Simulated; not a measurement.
## Single-point calculation of AlNi$_{3}$

The run: single-point calculation of AlNi$_{3}$ (8 atoms in the cell). Method and program: DFT PBEsol, scalar-relativistic, plane waves, PAW, spin-polarised.

The structure derives from a Materials Project entry. It belongs to a series of runs on one base structure; here: the relaxed cell repeated 2 times. Figures and captions count atoms from 1; the log counts them from 0 in places.

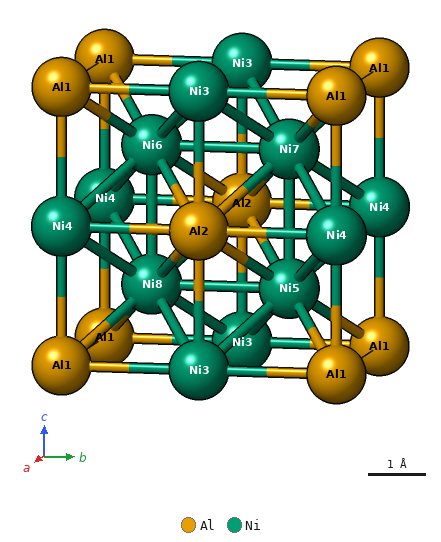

Figure 1. The input geometry (ball-and-stick view of the cell of the calculation, seen slightly off an axis; atoms are numbered from 1 in the order of the input). Near neighbours in the crystal (not all of them lie inside the picture): Al has 12 Ni at 2.49 Å; Ni has 4 Al at 2.49 Å and 8 Ni at 2.49 Å.

**The input**
```yaml
crystal:
  lattice:
    - [-3.5190868455, 0.0, 0.0]
    - [0.0, 3.5190868455, 3.5190868455]
    - [0.0, 3.5190868455, -3.5190868455]
  atoms:
    - { symbol: Al, position: [0.0, 0.0, 0.0] }
    - { symbol: Al, position: [0.0, 0.5, 0.5] }
    - { symbol: Ni, position: [1.0, 0.5, 0.0], spin: 0.28 }
    - { symbol: Ni, position: [1.0, 0.0, 0.5], spin: 0.28 }
    - { symbol: Ni, position: [0.5, 0.75, 0.25], spin: 0.28 }
    - { symbol: Ni, position: [0.5, 0.25, 0.75], spin: 0.28 }
    - { symbol: Ni, position: [0.5, 0.75, 0.75], spin: 0.28 }
    - { symbol: Ni, position: [0.5, 0.25, 0.25], spin: 0.28 }
basis:
  ecutwfc: 420
kpoints:
  mp_grid: { grid: [14, 10, 10] }
hamiltonian:
  xc: pbesol
scf:
  occupations: { method: gaussian, width: 0.15 }
output:
  forces: true
  stress: true
  eigenvalues: true
  populations: true
  write_density: true
  write_potential: true
  elf: true
  volumetric_format: npy
magnetization:
  spin_polarized: true
```

Hardware: 2 threads of Intel Xeon (Granite Rapids), 192 GiB of memory available, shared host.

Command:
```bash
dft run input.yaml --threads 2 --pin off --max-ram 5120MiB --backend cpu --events-out ev --progress --plain --runs-dir out
```

**Log**
```
Engine: dft, x86_64-unknown-linux-gnu
Pseudopotentials: kind: paw
Pseudopotential: Al, paw, valence charge 3, recommended cutoff 420 eV (normal), Al.paw
Pseudopotential: Ni, paw, valence charge 18, recommended cutoff 420 eV (normal), Ni.paw
Functional definition: PBEsol
  exchange = pbesol_x
  correlation = pbesol_c
Crystal: 8 atoms, lattice volume = 87.161 Å³
Basis set: ecut = 420 eV, 1719 PW (Γ), exchange–correlation on 48×72×72 points (8 copies of the dense FFT grid, shifted against one another)
Bands: 70, of which v1, the nominal top of the filled ones, is band 57 counted from 1 (56 counted from 0)
Symmetry: 32 space group operations
Space group: Pm-3m (ITA 221), of the structure as read, at distance tolerance 4.4e-5 Å
Magnetic group: BNS 221.92 (UNI 1594), of the structure as read, at distance tolerance 4.4e-5 Å
k-points: 168 of 1400
Non-local potential: Al, projectors of the file, l = 0: 2, l = 1: 2, l = 2: 1
Non-local potential: Ni, projectors of the file, l = 0: 3, l = 1: 2, l = 2: 3, l = 3: 1
PAW form: soft (Blöchl's): semilocal exchange-correlation on the pseudo side does not see the compensation charge
PAW frozen core: Al, regenerated for the run's functional, and the local potential with it (the file was generated under x = pbe(κ = 0.804, μ = 0.2195149727645171), c = pbe(β = 0.06672455060314922))
PAW frozen core: Ni, regenerated for the run's functional, and the local potential with it (the file was generated under x = pbe(κ = 0.804, μ = 0.2195149727645171), c = pbe(β = 0.06672455060314922))
PAW one-centre angular grid: Al, 110 points (default); XC on 64 Gauss nodes
PAW one-centre angular grid: Ni, 590 points (default); XC on 64 Gauss nodes
Initial density: superposition of atomic densities (chi_scale 0.1, normalization cell)
Starting moments: Σ|m| = 1.68 μB on 6 of 8 sites
Initial wavefunctions: pseudopotential atomic-orbital guess
Functional: x = pbesol(κ = 0.804, μ = 0.12345679012345678), c = pbesol(β = 0.046)
SCF iter   1: F=—  HF=-35877.521723 eV  |F-HF|=—  |Δ(HF+E_count)|=         —  Δρ=6.37e-2 (↑6.37e-2 ↓4.83e-2)  dr2=5.86e0  dr2_m=1.07e-1  M=0.898 μB ∫|m|=1.092 μB  β_m=0.30  ethr=3.10e-3  ⟨swp⟩=5.1  Hψ=80874  notcnv=0  defer=230
Mixer restart at iter 1: flushing history
preconditioner: auto → Kerker (q_TF=auto, 2.853 Å⁻¹)  [metal: Δε(μ)=0.002 eV  Ē_g=7.183 eV  σ=0.150 eV  W_gap=0.01  n_scr=38 (ndim 8)  ℏωp=32.3 eV  f_vac=0.000  D(μ)=7.61/eV (n_scr^D=80)]
spin=Collinear: Kerker preconditioning applied to the charge; magnetization (m = ρ↑ − ρ↓) channel mixes plain (no charge-response kernel on spin).
SCF iter   2: F=—  HF=-35875.646926 eV  |F-HF|=—  |Δ(HF+E_count)|=    1.87e0  Δρ=2.11e-2 (↑2.11e-2 ↓1.92e-2)  dr2=7.21e-1  dr2_m=3.84e-2  M=1.428 μB ∫|m|=1.632 μB  β_m=0.28  ethr=3.10e-3  ⟨swp⟩=2.0  Hψ=38705  notcnv=0  defer=1861
SCF iter   3: F=—  HF=-35877.753813 eV  |F-HF|=—  |Δ(HF+E_count)|=    2.11e0  Δρ=1.88e-2 (↑1.88e-2 ↓1.55e-2)  dr2=7.09e-1  dr2_m=2.82e-2  M=1.441 μB ∫|m|=1.663 μB  β_m=0.62  ethr=6.32e-4  ⟨swp⟩=2.9  Hψ=37317  notcnv=0  defer=1914
SCF iter   4: F=—  HF=-35882.064628 eV  |F-HF|=—  |Δ(HF+E_count)|=    4.31e0  Δρ=2.51e-2 (↑2.17e-2 ↓2.51e-2)  dr2=1.63e0  dr2_m=3.52e-3  M=1.270 μB ∫|m|=1.534 μB  β_m=0.71  ethr=6.22e-4  ⟨swp⟩=2.1  Hψ=36865  notcnv=0  defer=1918
SCF iter   5: F=—  HF=-35882.487038 eV  |F-HF|=—  |Δ(HF+E_count)|=   4.22e-1  Δρ=5.50e-3 (↑5.50e-3 ↓5.34e-3)  dr2=9.79e-2  dr2_m=1.28e-2  M=1.139 μB ∫|m|=1.371 μB  β_m=0.73  ethr=6.22e-4  ⟨swp⟩=2.0  Hψ=39080  notcnv=0  defer=2064
SCF iter   6: F=—  HF=-35882.517556 eV  |F-HF|=—  |Δ(HF+E_count)|=   3.05e-2  Δρ=7.24e-3 (↑2.19e-3 ↓7.24e-3)  dr2=3.48e-2  dr2_m=7.37e-3  M=1.085 μB ∫|m|=1.318 μB  β_m=0.87  ethr=8.59e-5  ⟨swp⟩=2.0  Hψ=36985  notcnv=0  defer=2068
SCF iter   7: F=—  HF=-35882.527459 eV  |F-HF|=—  |Δ(HF+E_count)|=   9.90e-3  Δρ=3.11e-3 (↑2.50e-3 ↓3.11e-3)  dr2=1.69e-2  dr2_m=1.10e-4  M=1.180 μB ∫|m|=1.440 μB  β_m=0.63  ethr=3.05e-5  ⟨swp⟩=2.1  Hψ=37106  notcnv=0  defer=2060
SCF iter   8: F=—  HF=-35882.524941 eV  |F-HF|=—  |Δ(HF+E_count)|=   2.52e-3  Δρ=1.26e-3 (↑1.08e-3 ↓1.26e-3)  dr2=3.15e-3  dr2_m=1.38e-5  M=1.184 μB ∫|m|=1.447 μB  β_m=0.59  ethr=1.48e-5  ⟨swp⟩=2.2  Hψ=32745  notcnv=0  defer=2060
SCF iter   9: F=—  HF=-35882.526744 eV  |F-HF|=—  |Δ(HF+E_count)|=   1.80e-3  Δρ=5.14e-4 (↑4.37e-4 ↓5.14e-4)  dr2=6.16e-4  dr2_m=3.10e-6  M=1.191 μB ∫|m|=1.457 μB  β_m=0.79  ethr=2.77e-6  ⟨swp⟩=2.0  Hψ=30851  notcnv=0  defer=2060
SCF iter  10: F=—  HF=-35882.528075 eV  |F-HF|=—  |Δ(HF+E_count)|=   1.33e-3  Δρ=3.43e-4 (↑2.02e-4 ↓3.43e-4)  dr2=1.95e-4  dr2_m=4.24e-6  M=1.198 μB ∫|m|=1.468 μB  β_m=0.74  ethr=5.40e-7  ⟨swp⟩=2.0  Hψ=33324  notcnv=0  defer=2060
SCF iter  11: F=—  HF=-35882.528136 eV  |F-HF|=—  |Δ(HF+E_count)|=   6.10e-5  Δρ=3.58e-5 (↑3.58e-5 ↓3.23e-5)  dr2=2.87e-6  dr2_m=6.06e-9  M=1.201 μB ∫|m|=1.473 μB  β_m=0.79  ethr=1.71e-7  ⟨swp⟩=2.0  Hψ=34529  notcnv=0  defer=2062
SCF iter  12: F=—  HF=-35882.528157 eV  |F-HF|=—  |Δ(HF+E_count)|=   2.13e-5  Δρ=1.24e-5 (↑8.91e-6 ↓1.24e-5)  dr2=3.06e-7  dr2_m=2.97e-9  M=1.202 μB ∫|m|=1.473 μB  β_m=0.90  ethr=2.51e-9  ⟨swp⟩=2.0  Hψ=35664  notcnv=0  defer=2062
SCF iter  13: F=—  HF=-35882.528157 eV  |F-HF|=—  |Δ(HF+E_count)|=   1.23e-8  Δρ=3.13e-6 (↑1.32e-6 ↓3.13e-6)  dr2=1.17e-8  dr2_m=7.93e-10  M=1.202 μB ∫|m|=1.473 μB  β_m=0.91  ethr=2.69e-10  ⟨swp⟩=2.2  Hψ=34277  notcnv=0  defer=2062
SCF iter  14: F=—  HF=-35882.528157 eV  |F-HF|=—  |Δ(HF+E_count)|=   8.80e-9  Δρ=7.20e-6 (↑5.31e-6 ↓7.20e-6)  dr2=1.09e-7  dr2_m=7.43e-10  M=1.202 μB ∫|m|=1.473 μB  β_m=0.95  ethr=1.03e-11  ⟨swp⟩=2.0  Hψ=38917  notcnv=0  defer=2062
SCF iter  15: F=-35882.528157 eV  HF=-35882.528157 eV  |F-HF|=7.39e-9  |Δ(HF+E_count)|=   6.20e-9  Δρ=1.82e-6 (↑1.40e-6 ↓1.82e-6)  dr2=7.28e-9  dr2_m=4.03e-11  M=1.202 μB ∫|m|=1.473 μB  ethr=1.03e-11  ⟨swp⟩=10.8  Hψ=145147  notcnv=0
SCF 1 converged in 15 iterations: F = -35882.528157 eV  dr2 = 7.28e-9
  greatest PAW one-centre occupation: 1.001 electrons in one spin orbital (limit 2), on the Ni atom at site 7 (counted from 0), in its partial waves of l = 1
```

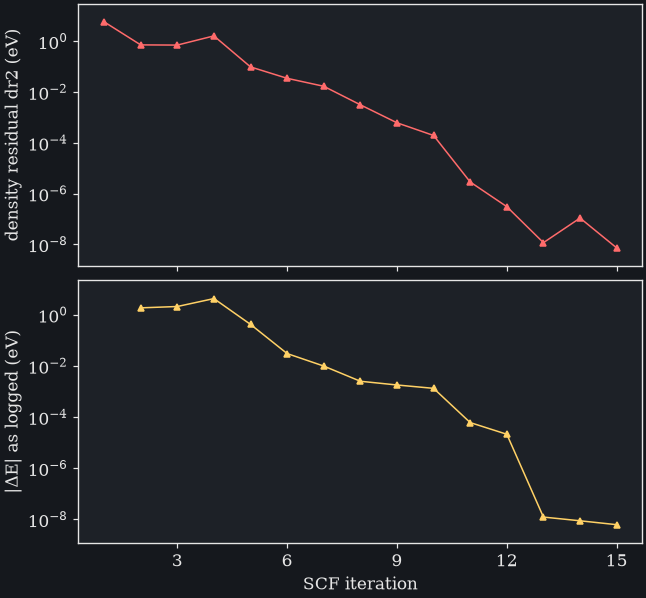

Figure 2. Convergence of the self-consistent field: density residual dr2 and size of the energy change against the SCF iteration. The residual falls unevenly and jumps up by a factor of two or more 2 times on the way down.

```
SCF converged after 15 iterations
Magnetization: 1.2015 μB (57.6008 up, 56.3992 down)
Absolute magnetization: 1.4739 μB (∫|ρ↑−ρ↓|, with the PAW one-centre terms)
Spin contamination: 0.0219 ħ² per cell (⟨S²⟩ above its minimum at these occupations)
Per-site moments (μB) at R_I (Å): [(-0.012887691498995135, 1.0264526959654383), (-0.012887691498995118, 1.0264526959654383), (0.2203006845578603, 1.0264526959654383), (0.22030068455786003, 1.0264526959654383), (0.2205995716035279, 1.0264526959654383), (0.22059957160352697, 1.0264526959654383), (0.22059957160352817, 1.0264526959654383), (0.2205995716035274, 1.0264526959654383)]
Free energy (F): -35882.528157 eV
Harris-Foulkes:  -35882.528157 eV  (|F-HF|=7.39e-9)
Internal energy: -35882.442845 eV  (E = F + TS)
E sigma→0 (E₀):  -35882.485501 eV
Entropy (-TS):   -0.085312 eV (-10.664 meV/atom)
Fermi energy:    16.370826 eV
--- Per-component energies (eV) ---
  E_band       = -1803.826827
  E_kinetic    = 1760.507867
  E_local      = -23700.397962  (includes V_loc(G=0)·N_el)
  E_nonlocal   = 3839.286316
  E_hartree    = 10086.920658
  E_xc         = -592.751514
  E_vxc        = -723.551155  (∫ρ·V_xc dr)
  E_paw        = -10481.958434  (= ΣΔE_a)
  E_vpaw       = -3153.514955  (= ΣTr[D̂ρ^β])
  E_aug_tail   = 0.003170  (compensation charges beyond the density's cutoff)
  E_ewald      = -16795.274957
  E_core_change = 1.222011  (= ΣΔE_core)
  E_smearing   = -0.085312  (= −TS)
  E_closure    = -0.000000  (closes the sum)
  Σ components = -35882.528157   (vs F -35882.528157, Δ=0.00e0)
--- Forces (eV/Å), atoms counted from 1 ---
  atom   1  Al    -0.00000000     0.00000000    -0.00000000
  atom   2  Al    -0.00000000    -0.00000000    -0.00000000
  atom   3  Ni    -0.00000000     0.00000000     0.00000000
  atom   4  Ni    -0.00000000     0.00000000     0.00000000
  atom   5  Ni    -0.00000000     0.00000000     0.00000000
  atom   6  Ni     0.00000000     0.00000000     0.00000000
  atom   7  Ni     0.00000000     0.00000000     0.00000000
  atom   8  Ni     0.00000000     0.00000000     0.00000000
  max |Σ_I F_I| component: 3.77e-29 eV/Å
--- Stress (GPa, compression-positive) ---
        0.014109      -0.000000       0.000000
       -0.000000      -0.002353      -0.000000
       -0.000000      -0.000000      -0.002353
  P = ⅓ Tr σ = 0.0031 GPa (0.031 kbar)
--- Band table (eV; the first three rows and the last of 336) ---
  k-point 0 ↑: bands = ["-86.4671", "-86.4442", "-86.4442", "-86.4437", "-86.4328", "-86.4325", "-47.0670", "-47.0670", "-47.0668", "-47.0657", "-47.0325", "-47.0002", "-47.0002", "-46.9989", "-46.9989", "-46.9876", "-46.9876", "-46.9876", "-46.9665", "-46.9358", "-46.9102", "-46.9102", "-46.9097", "-46.9046", "6.1164", "10.6380", "11.2311", "11.2311", "11.8336", "12.5394", "12.5396", "12.8691", "12.9237", "12.9241", "12.9241", "13.1320", "13.5739", "13.7672", "13.7672", "14.3069", "14.3069", "14.9292", "14.9621", "14.9621", "14.9622", "15.0413", "15.0413", "15.1348", "15.3978", "15.4077", "15.7924", "15.8335", "15.8338", "16.1549", "16.3608", "16.3614", "16.3614", "17.1906", "17.1906", "17.1907", "17.2966", "17.2966", "23.0899", "23.0900", "23.9862", "24.6450", "24.6450", "24.7888", "25.0759", "27.7808"]
  k-point 1 ↑: bands = ["-86.4667", "-86.4467", "-86.4439", "-86.4415", "-86.4331", "-86.4326", "-47.0667", "-47.0657", "-47.0646", "-47.0642", "-47.0330", "-47.0030", "-47.0010", "-46.9987", "-46.9981", "-46.9886", "-46.9879", "-46.9870", "-46.9627", "-46.9373", "-46.9128", "-46.9105", "-46.9102", "-46.9053", "6.1792", "10.3002", "11.2746", "11.3687", "11.8554", "12.5222", "12.5607", "12.9264", "12.9343", "12.9474", "12.9480", "13.1356", "13.5622", "13.7227", "13.7784", "14.2452", "14.3663", "14.8993", "14.9255", "14.9562", "14.9718", "14.9905", "15.0687", "15.2003", "15.3946", "15.4492", "15.8051", "15.8173", "15.8254", "16.1236", "16.1604", "16.1909", "16.3471", "17.1222", "17.2747", "17.3016", "17.4561", "17.5087", "23.1444", "23.2944", "23.8752", "24.1503", "24.7193", "24.9599", "25.3501", "27.4815"]
  k-point 2 ↑: bands = ["-86.4656", "-86.4496", "-86.4431", "-86.4394", "-86.4339", "-86.4328", "-47.0658", "-47.0626", "-47.0608", "-47.0577", "-47.0328", "-47.0120", "-47.0033", "-46.9979", "-46.9922", "-46.9915", "-46.9887", "-46.9851", "-46.9545", "-46.9421", "-46.9203", "-46.9129", "-46.9103", "-46.9071", "6.3666", "9.6533", "11.3998", "11.5560", "11.9151", "12.4682", "12.6209", "12.9341", "12.9631", "13.0187", "13.0542", "13.1328", "13.5647", "13.6109", "13.8190", "14.0898", "14.5182", "14.7264", "14.8260", "14.8908", "15.0001", "15.0280", "15.1524", "15.3294", "15.3591", "15.5726", "15.6413", "15.7921", "15.8006", "15.8912", "15.9181", "16.0673", "16.3043", "16.9534", "17.3164", "17.3829", "17.9991", "18.1312", "22.9447", "23.2310", "23.8703", "24.6687", "24.6753", "24.9392", "25.7607", "26.9402"]
  k-point 167 ↓: bands = ["-86.1688", "-86.1688", "-86.1688", "-86.1688", "-86.1687", "-86.1687", "-46.8170", "-46.8170", "-46.7516", "-46.7516", "-46.7515", "-46.7515", "-46.7499", "-46.7499", "-46.7498", "-46.7498", "-46.7277", "-46.7277", "-46.6858", "-46.6858", "-46.6615", "-46.6615", "-46.5980", "-46.5980", "10.6337", "10.6337", "11.2652", "11.2652", "11.2652", "11.2652", "12.8878", "12.8878", "13.2395", "13.2395", "13.8262", "13.8262", "13.9769", "13.9769", "13.9769", "13.9769", "14.5773", "14.5773", "14.5775", "14.5775", "15.1430", "15.1430", "15.2048", "15.2048", "15.2049", "15.2049", "15.2457", "15.2457", "15.5738", "15.5738", "15.7222", "15.7222", "15.9141", "15.9141", "17.5360", "17.5360", "17.5361", "17.5361", "24.6867", "24.6867", "24.6868", "24.6868", "24.8159", "24.8159", "25.0677", "25.0677"]
--- Löwdin populations: 8 sites ---
  site symbol       q [e]    m [muB]
     0     Al      3.5401    -0.0333
     1     Al      3.5401    -0.0333
     2     Ni     17.6277     0.2180
     3     Ni     17.6277     0.2180
     4     Ni     17.6276     0.2183
     5     Ni     17.6276     0.2183
     6     Ni     17.6276     0.2183
     7     Ni     17.6276     0.2183
  spilling = 0.010122 (of n_electrons = 114.000000)
```

**File populations.tsv**
```
# site	symbol	l	j	q_up	q_dn
# orbitals = lowdin
# n_electrons = 114.000000
# spilling = 0.010122
0	Al	0_3S	-	0.575746	0.573570
0	Al	1_3P	-	1.177698	1.213135
1	Al	0_3S	-	0.575746	0.573570
1	Al	1_3P	-	1.177698	1.213135
2	Ni	0_3S	-	0.993595	0.993676
2	Ni	0_4S	-	0.366259	0.370421
2	Ni	1_3P	-	2.997125	2.997197
2	Ni	2_3D	-	4.565888	4.343551
3	Ni	0_3S	-	0.993595	0.993676
3	Ni	0_4S	-	0.366259	0.370421
3	Ni	1_3P	-	2.997125	2.997197
3	Ni	2_3D	-	4.565888	4.343551
4	Ni	0_3S	-	0.993595	0.993676
4	Ni	0_4S	-	0.366238	0.370396
4	Ni	1_3P	-	2.997126	2.997198
4	Ni	2_3D	-	4.565993	4.343366
5	Ni	0_3S	-	0.993595	0.993676
5	Ni	0_4S	-	0.366238	0.370396
5	Ni	1_3P	-	2.997126	2.997198
5	Ni	2_3D	-	4.565993	4.343366
6	Ni	0_3S	-	0.993595	0.993676
6	Ni	0_4S	-	0.366238	0.370396
6	Ni	1_3P	-	2.997126	2.997198
6	Ni	2_3D	-	4.565993	4.343366
7	Ni	0_3S	-	0.993595	0.993676
7	Ni	0_4S	-	0.366238	0.370396
7	Ni	1_3P	-	2.997126	2.997198
7	Ni	2_3D	-	4.565993	4.343366
```

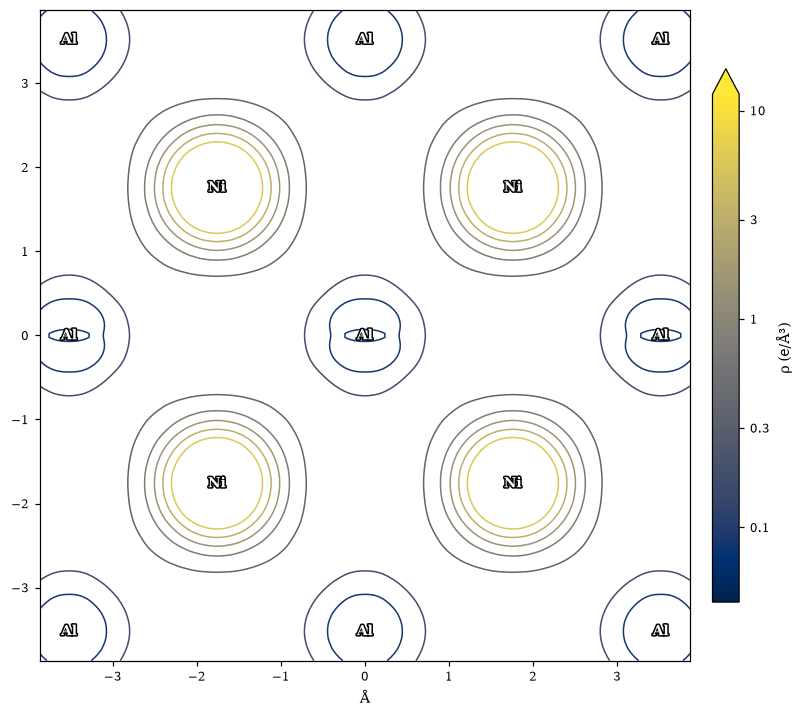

Figure 3. Valence electron density on the (011) plane of the calculation cell. The section cuts through Al and Ni sites. Al–Ni (2.49 Å): ρ is about 0.3 e/Å³ halfway. Away from the nuclei the density in this plane falls to 0.19 e/Å³ at its lowest. The fields are those of the smooth PAW valence density.

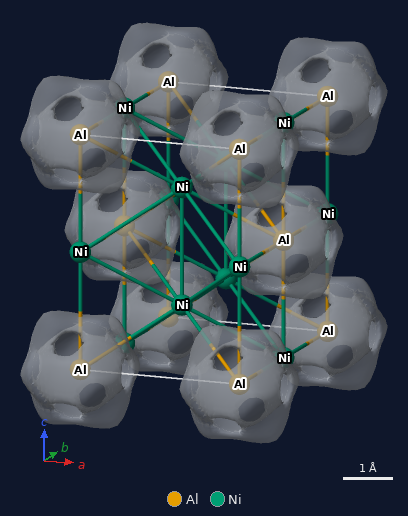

Figure 4. Isosurface of the electron localisation function at 0.45 (grey), seen slightly off an axis. Core shells and regions of very low density are left out. Sticks mark near contacts. The outline is the calculation cell. Along the contacts the grid gives the following. Ni–Ni (2.49 Å): the ELF is about 0.25 at the midpoint (no localised pair between them). Al–Ni (2.49 Å): the ELF is about 0.35 at the midpoint (metallic bonding.

**Results in brief**

```tsv
quantity	value
outcome	converged
space group (tolerance 0.01 Å)	Pm-3m (221)
electrons treated	114
free energy	−35882.5282 eV
Fermi energy	16.371 eV
gap on the k-point mesh	none (metallic)
net moment of the cell	1.20 μB
integrated absolute moment	1.47 μB
pressure	0.00 GPa
largest force (length of the vector)	under 0.001 eV/Å
wall time	63 s (CPU time 2.1 min)
peak memory	1.5 GiB
```
